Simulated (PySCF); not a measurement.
**PBE/def2-SVPD run of C2H3N (isocyanomethane)**

Aim: the vertical ionisation energy of C2H3N (isocyanomethane) at PBE/def2-SVPD, from 2 runs. 

The calculation is run with PySCF 2.14.0.

2 further runs of the same task are left out: 1 that didn't finish, 1 set aside as unsound or not needed.

**Experimental background.**

From NIST CCCBDB, for the gas: dipole moment 3.85 D.

How close the calculation comes is told below.

### 1 The molecule

C2H3N: 6 atoms, total charge 0, spin state singlet. SMILES: `[C-]#[N+]C`. The shape is that of a PBE0-D4/def2-TZVP optimisation.

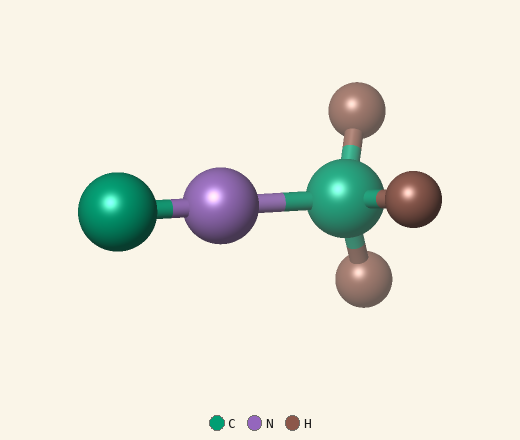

Viewed from a chosen angle; carbon teal, nitrogen purple, hydrogen brown.

### 2 A single-point energy at PBE/def2-SVPD

Contents of job.py:

```python
# isocyanomethane
from pyscf import gto, dft

system = gto.M(
    atom=[
    ('C', (0.799440, -1.723200, 0.884040)),
    ('N', (0.355210, -0.765800, 0.392860)),
    ('C', (-0.182520, 0.393390, -0.201820)),
    ('H', (-1.130780, 0.156250, -0.686030)),
    ('H', (0.510850, 0.783150, -0.948300)),
    ('H', (-0.352210, 1.156210, 0.559240)),
],
    verbose=4,
    basis='def2-svpd',
    max_memory=1860,
)

mf = dft.RKS(system, xc='pbe')
mf.conv_tol = 1e-10
mf.grids.level = 5
mf.kernel()
if not mf.converged:
    mf = mf.newton().run(mf.mo_coeff, mf.mo_occ)

e_final = mf.e_tot
print('Final energy', e_final)
```

The run is started by

```sh
$ OMP_NUM_THREADS=1 python job.py
```

The log of the run:

```text
PySCF version 2.14.0

[INPUT] num. atoms = 6
[INPUT] num. electrons = 22
[INPUT] charge = 0
[INPUT] spin (= nelec alpha-beta = 2S) = 0
[INPUT] symmetry False subgroup None
[INPUT] Mole.unit = angstrom
[INPUT] Symbol           X                Y                Z      unit          X                Y                Z       unit  Magmom
[INPUT]  1 C      0.799440000000  -1.723200000000   0.884040000000 AA    1.510722653022  -3.256376057851   1.670593483160 Bohr   0.0
[INPUT]  2 N      0.355210000000  -0.765800000000   0.392860000000 AA    0.671249616707  -1.447152266192   0.742397805297 Bohr   0.0
[INPUT]  3 C     -0.182520000000   0.393390000000  -0.201820000000 AA   -0.344912812256   0.743399360143  -0.381384526460 Bohr   0.0
[INPUT]  4 H     -1.130780000000   0.156250000000  -0.686030000000 AA   -2.136864507136   0.295269706963  -1.296408813235 Bohr   0.0
[INPUT]  5 H      0.510850000000   0.783150000000  -0.948300000000 AA    0.965366590734   1.479939014453  -1.792027283925 Bohr   0.0
[INPUT]  6 H     -0.352210000000   1.156210000000   0.559240000000 AA   -0.665580438333   2.184920242483   1.056810437902 Bohr   0.0

nuclear repulsion = 60.3515969435385
number of shells = 36
number of NR pGTOs = 120
number of NR cGTOs = 84
basis = def2-svpd
ecp = {}

******** <class 'pyscf.dft.rks.RKS'> ********
method = RKS
initial guess = minao
damping factor = 0
level_shift factor = 0
DIIS = <class 'pyscf.scf.diis.CDIIS'>
diis_start_cycle = 1
diis_space = 8
diis_damp = 0
SCF conv_tol = 1e-10
SCF conv_tol_grad = None
SCF max_cycles = 50
direct_scf = True
direct_scf_tol = 1e-13
XC library pyscf.dft.libxc version 7.0.0
    S. Lehtola, C. Steigemann, M. J.T. Oliveira, and M. A.L. Marques.,  SoftwareX 7, 1–5 (2018)
XC functionals = pbe
    J. P. Perdew, K. Burke, and M. Ernzerhof.,  Phys. Rev. Lett. 77, 3865 (1996)
    J. P. Perdew, K. Burke, and M. Ernzerhof.,  Phys. Rev. Lett. 78, 1396 (1997)
    J. P. Perdew, K. Burke, and M. Ernzerhof.,  Phys. Rev. Lett. 77, 3865 (1996)
    J. P. Perdew, K. Burke, and M. Ernzerhof.,  Phys. Rev. Lett. 78, 1396 (1997)
radial grids:
    Treutler-Ahlrichs [JCP 102, 346 (1995); DOI:10.1063/1.469408] (M4) radial grids

becke partition: Becke, JCP 88, 2547 (1988); DOI:10.1063/1.454033
pruning grids: <function nwchem_prune>
grids dens level: 5
symmetrized grids: False
atomic radii adjust function: <function treutler_atomic_radii_adjust>
small_rho_cutoff = 0
Set gradient conv threshold to 1e-05
Initial guess from minao.
tot grids = 198696
init E= -132.639597308446
  HOMO = -0.32486609451072  LUMO = -0.054170668113092  gap/eV = 7.36600
cycle= 1 E= -132.433015774744  delta_E= 0.207  |g|= 0.264  |ddm|= 3.19
  HOMO = -0.194795729643922  LUMO = -0.00412371103494413  gap/eV = 5.18845
cycle= 2 E= -132.415877097626  delta_E= 0.0171  |g|= 0.362  |ddm|= 0.821
  HOMO = -0.259367369404909  LUMO = -0.00961368322447299  gap/eV = 6.79614
cycle= 3 E= -132.443118659908  delta_E= -0.0272  |g|= 0.212  |ddm|= 0.473
  HOMO = -0.257744755255946  LUMO = -0.0160835655620252  gap/eV = 6.57594
cycle= 4 E= -132.452702826363  delta_E= -0.00958  |g|= 0.027  |ddm|= 0.153
  HOMO = -0.255584425429285  LUMO = -0.0130965923516734  gap/eV = 6.59843
cycle= 5 E= -132.452882527487  delta_E= -0.00018  |g|= 0.00411  |ddm|= 0.0302
  HOMO = -0.255550944097637  LUMO = -0.0130116255112918  gap/eV = 6.59983
cycle= 6 E= -132.452885874523  delta_E= -3.35e-06  |g|= 0.0016  |ddm|= 0.00564
  HOMO = -0.255747810022705  LUMO = -0.0131749191128771  gap/eV = 6.60074
cycle= 7 E= -132.452886467653  delta_E= -5.93e-07  |g|= 0.000364  |ddm|= 0.00186
  HOMO = -0.2556938379253  LUMO = -0.0131560961484305  gap/eV = 6.59979
cycle= 8 E= -132.452886505148  delta_E= -3.75e-08  |g|= 1.05e-05  |ddm|= 0.000394
  HOMO = -0.255693713934752  LUMO = -0.0131558931386817  gap/eV = 6.59979
cycle= 9 E= -132.452886505173  delta_E= -2.45e-11  |g|= 7.56e-07  |ddm|= 1.36e-05
  HOMO = -0.255693521381215  LUMO = -0.01315581221255  gap/eV = 6.59979
Extra cycle  E= -132.452886505174  delta_E= -9.95e-13  |g|= 5.16e-07  |ddm|= 2.59e-06
converged SCF energy = -132.452886505174
Final energy -132.4528865051738
```

Wall time 8.4 s (1 thread of Arm Neoverse V2, shared host); peak memory 0.4 GiB.

### 3 The doublet cation, same level

Contents of run.py:

```python
from pyscf import gto, dft

system = gto.M(
    atom=[
    ('C', (0.799440, -1.723200, 0.884040)),
    ('N', (0.355210, -0.765800, 0.392860)),
    ('C', (-0.182520, 0.393390, -0.201820)),
    ('H', (-1.130780, 0.156250, -0.686030)),
    ('H', (0.510850, 0.783150, -0.948300)),
    ('H', (-0.352210, 1.156210, 0.559240)),
],
    spin=1,
    max_memory=1860,
    charge=1,
    verbose=4,
    basis='def2-svpd',
)

myscf = dft.UKS(system, xc='pbe')
myscf.grids.level = 5
myscf.conv_tol = 1e-10
myscf.kernel()
if not myscf.converged:
    myscf = myscf.newton().run(myscf.mo_coeff, myscf.mo_occ)

e_tot = myscf.e_tot
print('E = %.10f Eh' % e_tot)
```

The run is started by

```sh
$ OMP_NUM_THREADS=1 python run.py
```

The log of the run:

```text
PySCF version 2.14.0

[INPUT] num. atoms = 6
[INPUT] num. electrons = 21
[INPUT] charge = 1
[INPUT] spin (= nelec alpha-beta = 2S) = 1
[INPUT] symmetry False subgroup None
[INPUT] Mole.unit = angstrom
[INPUT] Symbol           X                Y                Z      unit          X                Y                Z       unit  Magmom
[INPUT]  1 C      0.799440000000  -1.723200000000   0.884040000000 AA    1.510722653022  -3.256376057851   1.670593483160 Bohr   0.0
[INPUT]  2 N      0.355210000000  -0.765800000000   0.392860000000 AA    0.671249616707  -1.447152266192   0.742397805297 Bohr   0.0
[INPUT]  3 C     -0.182520000000   0.393390000000  -0.201820000000 AA   -0.344912812256   0.743399360143  -0.381384526460 Bohr   0.0
[INPUT]  4 H     -1.130780000000   0.156250000000  -0.686030000000 AA   -2.136864507136   0.295269706963  -1.296408813235 Bohr   0.0
[INPUT]  5 H      0.510850000000   0.783150000000  -0.948300000000 AA    0.965366590734   1.479939014453  -1.792027283925 Bohr   0.0
[INPUT]  6 H     -0.352210000000   1.156210000000   0.559240000000 AA   -0.665580438333   2.184920242483   1.056810437902 Bohr   0.0

nuclear repulsion = 60.3515969435385
number of shells = 36
number of NR pGTOs = 120
number of NR cGTOs = 84
basis = def2-svpd
ecp = {}

******** <class 'pyscf.dft.uks.UKS'> ********
method = UKS
initial guess = minao
damping factor = 0
level_shift factor = 0
DIIS = <class 'pyscf.scf.diis.CDIIS'>
diis_start_cycle = 1
diis_space = 8
diis_damp = 0
SCF conv_tol = 1e-10
SCF conv_tol_grad = None
SCF max_cycles = 50
direct_scf = True
direct_scf_tol = 1e-13
number electrons alpha = 11  beta = 10
XC library pyscf.dft.libxc version 7.0.0
    S. Lehtola, C. Steigemann, M. J.T. Oliveira, and M. A.L. Marques.,  SoftwareX 7, 1–5 (2018)
XC functionals = pbe
    J. P. Perdew, K. Burke, and M. Ernzerhof.,  Phys. Rev. Lett. 77, 3865 (1996)
    J. P. Perdew, K. Burke, and M. Ernzerhof.,  Phys. Rev. Lett. 78, 1396 (1997)
    J. P. Perdew, K. Burke, and M. Ernzerhof.,  Phys. Rev. Lett. 77, 3865 (1996)
    J. P. Perdew, K. Burke, and M. Ernzerhof.,  Phys. Rev. Lett. 78, 1396 (1997)
radial grids:
    Treutler-Ahlrichs [JCP 102, 346 (1995); DOI:10.1063/1.469408] (M4) radial grids

becke partition: Becke, JCP 88, 2547 (1988); DOI:10.1063/1.454033
pruning grids: <function nwchem_prune>
grids dens level: 5
symmetrized grids: False
atomic radii adjust function: <function treutler_atomic_radii_adjust>
small_rho_cutoff = 0
Set gradient conv threshold to 1e-05
tot grids = 198696
init E= -132.639597308446
[... the frontier-level lines of each cycle are left out ...]


cycle= 1 E= -131.995069545405  delta_E= 0.645  |g|= 0.272  |ddm|= 2.29



cycle= 2 E= -131.13155118563  delta_E= 0.864  |g|=  1.2  |ddm|= 1.29
cycle= 3 E= -132.038959105725  delta_E= -0.907  |g|= 0.12  |ddm|= 1.11
cycle= 4 E= -132.043090320924  delta_E= -0.00413  |g|= 0.0826  |ddm|= 0.138
cycle= 5 E= -132.046099386742  delta_E= -0.00301  |g|= 0.0192  |ddm|= 0.0763
cycle= 6 E= -132.046286923485  delta_E= -0.000188  |g|= 0.00733  |ddm|= 0.0259
cycle= 7 E= -132.046327528083  delta_E= -4.06e-05  |g|= 0.00224  |ddm|= 0.0103
cycle= 8 E= -132.046337795399  delta_E= -1.03e-05  |g|= 0.000964  |ddm|= 0.00645
cycle= 9 E= -132.046340081851  delta_E= -2.29e-06  |g|= 0.000368  |ddm|= 0.00413
cycle= 10 E= -132.04634017257  delta_E= -9.07e-08  |g|= 9.6e-05  |ddm|= 0.000509
cycle= 11 E= -132.046340177996  delta_E= -5.43e-09  |g|= 2.9e-05  |ddm|= 0.000163
cycle= 12 E= -132.046340178522  delta_E= -5.26e-10  |g|= 7.6e-06  |ddm|= 4.93e-05
cycle= 13 E= -132.046340178554  delta_E= -3.26e-11  |g|= 2.19e-06  |ddm|= 1.24e-05
Extra cycle  E= -132.046340178551  delta_E= 3.72e-12  |g|= 4.62e-06  |ddm|= 7.28e-06
converged SCF energy = -132.046340178551  <S^2> = 0.77903669  2S+1 = 2.0288289
E = -132.0463401786 Eh
```

Run time: 19 s. Hardware: 1 thread of Arm Neoverse V2, shared host; peak memory 0.42 GiB.

### 4 What came out

Level: PBE/def2-SVPD.

| quantity | value |
| --- | --- |
| singlet C2H3N: total energy | -132.45289 Eh |
| singlet C2H3N: dipole moment | 4.00 D |
| singlet C2H3N: HOMO energy | -6.96 eV |
| singlet C2H3N: LUMO energy | -0.36 eV |
| singlet C2H3N: HOMO–LUMO gap | 6.60 eV |
| doublet cation: total energy | -132.04634 Eh |
| doublet cation: HOMO energy (highest over α and β) | -15.74 eV |
| doublet cation: LUMO energy (lowest over α and β) | -14.75 eV |
| doublet cation: ⟨S²⟩ | 0.779 |
| vertical ionisation energy (to the doublet cation) | 11.063 eV |

What this shows: Removing an electron at fixed nuclei costs 11.06 eV (1067 kJ/mol). The negative HOMO energy of the first species, 6.96 eV, lies 4.10 eV below that difference. Mulliken charges (singlet C2H3N) run from -0.57 on C1 to +0.74 on C3; in a basis this large or diffuse they mean little. At PBE/def2-SVPD: The measured dipole moment is 3.85 D (NIST CCCBDB); the computed value is 0.15 D (4 %) too high.
